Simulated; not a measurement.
# The substitutional impurity Br_O in Al2O3 (R-3c) at charge +1, part 2 of 2

Aim: the structure, spin and electronic states of Br_O in Al2O3 (R-3c) with charge +1. The model is a cell of 80 host atoms with 1 O taken out and 1 Br put in.

Plane-wave PAW DFT, PBEsol; relaxation and single points of a defect supercell at fixed charge in a uniform background.

So far: The starting structure; Relaxation, PBEsol.

## 3. Single point on the relaxed structure

Level of this step: plane-wave PAW DFT, PBEsol; single point of a charged defect supercell on the structure relaxed with PBEsol.

The relaxed structure is kept and the sampling changed to a 2×2×2 shifted mesh. This run also reports how far each state near the gap is spread.

The sampling is now a 2×2×2 shifted mesh.

qp1.point/input.yaml reads:

```yaml
crystal:
  checkpoint: "../qp1.relax.run"
  host: checkpoint
total_charge: 1
basis:
  ecutwfc: 420
  xc_grid: 2
hamiltonian:
  xc: pbesol
kpoints:
  mp_grid: { grid: [2, 2, 2], shift: [0.5, 0.5, 0.5] }
scf:
  occupations: { method: fermi_dirac, width: 0.01 }
  max_iter: 100
output:
  forces: true
  eigenvalues: true
  charged_corrections:
    epsilon: [3.3, 3.3, 3.26]
    static_epsilon: [9.72, 9.72, 11.81]
    defect_position: [0.625, 0.278073, 0.471927]
  eigenstates: { localisation: true }
  populations: true
  band_densities: [{ bands: [v1, v1] }, { bands: [c1, c1] }]
  write_density: true
  write_potential: true
  volumetric_format: npy
checkpoint:
  read: "../qp1.relax.run"
  write: "../qp1.point.run"
  compress: false
  write_wavefunctions: false
  write_every: 100000
```

Started as:

```console
$ dft run input.yaml --threads 8 --pin off --max-ram 22609MiB --backend cpu --events-out ev --progress --plain --runs-dir out
```

Numbers of over 12 decimals in the logs are rounded to 6 here.

What it wrote:

```text
[...]
Warning: the atoms were moved onto the symmetric positions of the space group found under crystal.symmetry.tolerance 1.0e-5 (fractional; [...]
Warning: checkpoint.read: the run can stay near the saved state's solution: 78 site(s) moved relative to the saved geometry (max |Δs| = 5.859e-6 fractional); [...]
crystal.checkpoint: the structure is that of <dir>, a `relax` run, at its step 6: its result, under pbesol at a charge of 1 e; 80 atoms read, 0 with a starting moment; crystal.structure_sha256 for this input is
[...]
Crystal: 80 atoms, lattice volume = 684.980 Å³
Basis set: ecut = 420 eV, 13367 PW (Γ), exchange–correlation on 144×144×144 points (8 copies of the dense FFT grid, shifted against one another)
Bands: 272, of which v1, the nominal top of the filled ones, is band 192 counted from 1 (191 counted from 0)
Symmetry: 2 space group operations
[...]
k-points: 3 of 8 (time reversal used)
[...]
iter 1 solved again at ethr=1.88e-7 eV; its pass at ethr=3.10e-3 eV (dr2=7.21e-4 eV) is discarded
[...]
SCF iter   6: F=-46011.319146 eV  HF=-46011.319146 eV  |F-HF|=2.91e-10  |Δ(HF+E_count)|=   6.28e-8  Δρ=1.34e-6  dr2=1.01e-8  ethr=2.60e-11  ⟨swp⟩=14.0  Hψ=7117  notcnv=0
SCF 1 converged in 6 iterations: F = -46011.319146 eV  dr2 = 1.01e-8
[...]
SCF converged after 6 iterations
Free energy (F): -46011.319146 eV
[...]
Internal energy: -46011.319146 eV  (E = F + TS)
E sigma→0 (E₀):  -46011.319146 eV
Fermi energy:    11.101058 eV
[...]
--- Forces (eV/Å), atoms counted from 1 ---
  atom   1  Al     0.00055504    -0.00021273     0.00541440
  atom   2  Al    -0.00783266    -0.00080593    -0.01116814
  [... 13 atoms left out ...]
  atom  16  O      0.00770133     0.00789952     0.00349218
  [... 1 atom left out ...]
  atom  18  O     -0.00742297     0.00621874    -0.00179953
  [... 22 atoms left out ...]
  atom  41  Al     0.00461428     0.00638032     0.01116814
  [... 7 atoms left out ...]
  atom  49  Br     0.00669192    -0.01159075    -0.00000000
  [... 3 atoms left out ...]
  atom  53  Al     0.00000410    -0.00158208    -0.00046861
  atom  54  Al     0.00136807    -0.00079460     0.00046861
  [... 2 atoms left out ...]
  atom  57  O     -0.00739499    -0.00721495     0.00245000
  atom  58  O     -0.00167410     0.00953785     0.00179953
  [... 21 atoms left out ...]
  atom  80  O     -0.01069184    -0.00271979    -0.00349218
  max |Σ_I F_I| component: 1.02e-6 eV/Å
[...]
F Makov-Payne    = n/a  (the rows are of the electrons' constant alone; dft place-levels tells what screens the charge)
[...]
--- Band table (eV) ---
[...]
[... further k-points left out ...]
--- Löwdin populations: 80 sites ---
  site symbol       q [e]
     0     Al      1.7192
     1     Al      1.8600
  [... 13 atoms left out ...]
    15      O      6.7776
  [... 1 atom left out ...]
    17      O      6.7772
  [... 22 atoms left out ...]
    40     Al      1.8600
  [... 7 atoms left out ...]
    48     Br      6.6124
  [... 3 atoms left out ...]
    52     Al      1.8138
    53     Al      1.8138
  [... 2 atoms left out ...]
    56      O      6.7762
    57      O      6.7772
  [... 21 atoms left out ...]
    79      O      6.7776
  spilling = 0.008221 (of n_electrons = 384.000000)
--- Band densities, each state counted as filled ---
  window                                       electrons  max residual (eV)  cut levels
  bands: [v1, v1]                               2.000000             1.4e-9           0
  bands: [c1, c1]                               2.000000             6.0e-5           0
```

Run time: 29 s. Hardware: 8 threads of Arm Neoverse V2, shared host; peak memory 3 GiB.

In the SCF lines HF is the Harris–Foulkes energy and dr2 the Hartree energy of the density residual, in eV; the loop may stop once dr2 is under the threshold and the program's other checks hold. Hψ counts applications of the Hamiltonian.

Under PBEsol at a 2×2×2 shifted mesh the largest force component on this structure is 0.01 eV/Å.

From eigenstates.tsv, first k-point; energies on the run's zero. The participation number counts the atoms that a state is spread over, of 80; bands count from 0.

| spin | band | energy (eV) | occupation | participation | largest share on | share |
| --- | --- | --- | --- | --- | --- | --- |
| both | 186 | 7.565 | 2.00 | 41.3 | O45 | 0.04 |
| both | 187 | 7.649 | 2.00 | 36.9 | O10 | 0.07 |
| both | 188 | 7.653 | 2.00 | 42.7 | O10 | 0.04 |
| both | 189 | 7.779 | 2.00 | 33.1 | Br49 | 0.07 |
| both | 190 | 7.994 | 2.00 | 11.6 | Br49 | 0.24 |
| both | 191 | 8.022 | 2.00 | 17.4 | Br49 | 0.16 |
| both | 192 | 14.170 | 0.00 | 78.7 | Al53 | 0.02 |
| both | 193 | 15.585 | 0.00 | 57.9 | Br49 | 0.05 |
| both | 194 | 15.678 | 0.00 | 17.1 | Br49 | 0.15 |
| both | 195 | 15.991 | 0.00 | 13.6 | Br49 | 0.19 |
| both | 196 | 16.419 | 0.00 | 34.9 | Br49 | 0.11 |

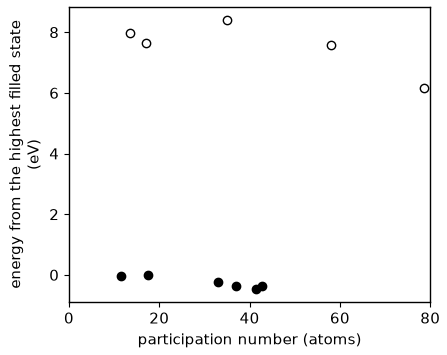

States next to the filling edge at the first k-point: energy against spread. Filled marks are occupied, open marks empty.

Under PBEsol at the first k-point of a 2×2×2 shifted mesh, the highest filled state is spread over 17 of 80 atoms, and the lowest empty one, 6.15 eV above it, is spread over 79 of 80 atoms.

Valence electrons by atom (Löwdin), nearest atoms first, with the excess over far atoms of the same element, which can also hold differences between inequivalent host sites (the log counts sites from 0):

| atom | distance from the centre (Å) | electrons | excess |
| --- | --- | --- | --- |
| Br49 | 0.18 | 6.612 | - |
| Al54 | 2.17 | 1.814 | 0.089 |
| Al53 | 2.18 | 1.814 | 0.089 |
| Al41 | 2.27 | 1.860 | 0.135 |
| Al2 | 2.28 | 1.860 | 0.135 |
| O80 | 2.54 | 6.778 | 0.001 |
| O16 | 2.55 | 6.778 | 0.001 |
| O58 | 2.68 | 6.777 | 0.001 |

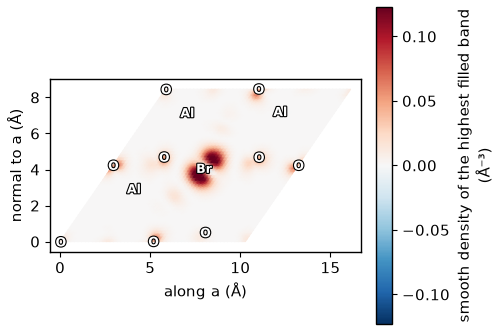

Smooth density of the highest filled band in the ac plane at fractional y = 0.278, through the centre, with atoms of Al and O and Br within 0.45 Å of it.

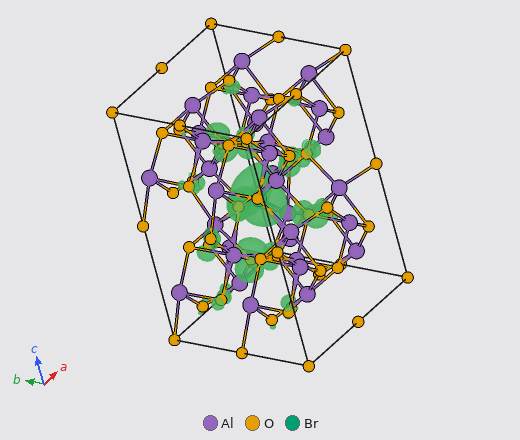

Surfaces of smooth density of the highest filled band = ±0.028 Å⁻³, which hold about 50 % of the integral of its size. The two colours are the two signs. Bonds to atoms that aren't drawn are left out.

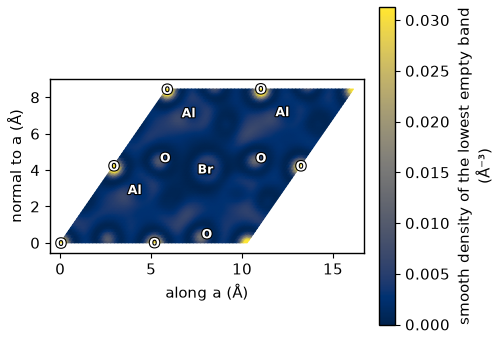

Smooth density of the lowest empty band in the ac plane at fractional y = 0.278, through the centre, with atoms of Al and O and Br within 0.45 Å of it.

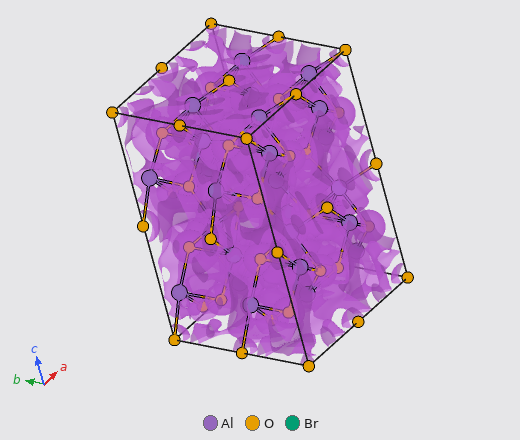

Surface of smooth density of the lowest empty band = 0.0026 Å⁻³, which holds about 70 % of the integral of its size. Bonds to atoms that aren't drawn are left out.

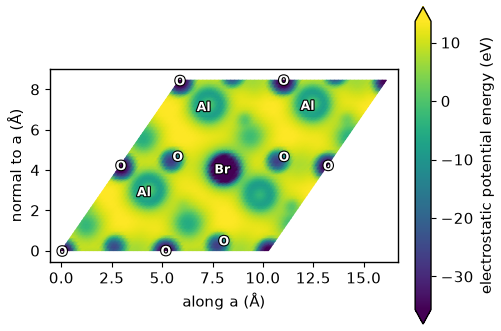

Electrostatic potential energy in the ac plane at fractional y = 0.278, through the centre, with atoms of Al and O and Br within 0.45 Å of it. With pseudopotentials it is smooth inside the atoms' cores, unlike the true potential.

From the caveats of place-levels on the PBEsol run of this state at a 2×2×2 shifted mesh, each cut to its opening words:

- charge +1: it parts from the run at its places by a charge that spreads by about 3.8 Å along one vector (1.4 Å or more is wide), by its potential at epsilon [3.3, 3.3, [...]
- charge +1: its displacements don't fall off away from the defect: farther atoms stand 0.016 Å off the host's places

## 4. Summary of results

- charge: +1
- total moment: none, the run has no spin polarisation
- energy gained in the first finished relaxation of this state as set up: 10.13 eV, from the randomly displaced start
- largest displacement from the ideal sites: 0.41 Å
- neighbours of Br49: Al 2.19, Al 2.19, Al 2.31, Al 2.31, O 2.70, O 2.70, O 2.70, O 2.70, O 2.72, O 2.72 Å
- move of Br49 off its site: 0.18 Å
- highest filled state at the first k-point: spread over 17 of 80 atoms
- lowest empty state at the first k-point: 6.15 eV above it, spread over 79 of 80 atoms

What this shows: At charge +1 the cell relaxes by 10.13 eV from its start (a figure that depends in part on that start) in its first finished relaxation; after the last one (PBEsol) atoms stand up to 0.41 Å from the ideal sites; at the first k-point the highest filled state is spread over 17 of 80 atoms and the lowest empty one lies 6.15 eV above it. place-levels (PBEsol) holds charge +1 at 0 μB, and puts (+1/0) at 6.05 eV (with band filling) above the valence top, with a gap of 6.03 eV. The energy fell by 10.128 eV from the randomly displaced start; against the sites as typed, Al41 ends farthest off, by 0.41 Å, once the mean shift is taken out. Against a neutral run at the same places, place-levels reads the difference in charge as wide (3.81 Å where it is widest against the cell, wide from 1.36 Å); the carrier so read can be that of either run. Keep in mind: PBEsol makes the gap too small and tends to spread out bound carriers.

[Logs are printed without paths, hosts, clocks, repeated set-up lines and the standing remarks that a program may print on its own settings, such as how far it seeks lower states.]

[Hosts, paths, dates, database ids (printed as entryN), source tags and the programs' standing remarks are cut or masked in the printed files.]

[A defect's name tells the site on which it was built; relaxed atoms can leave that site.]

[For some hosts the program warned that the k-mesh of the response run may be too coarse for force constants and the static dielectric constant; such warnings are not shown here.]
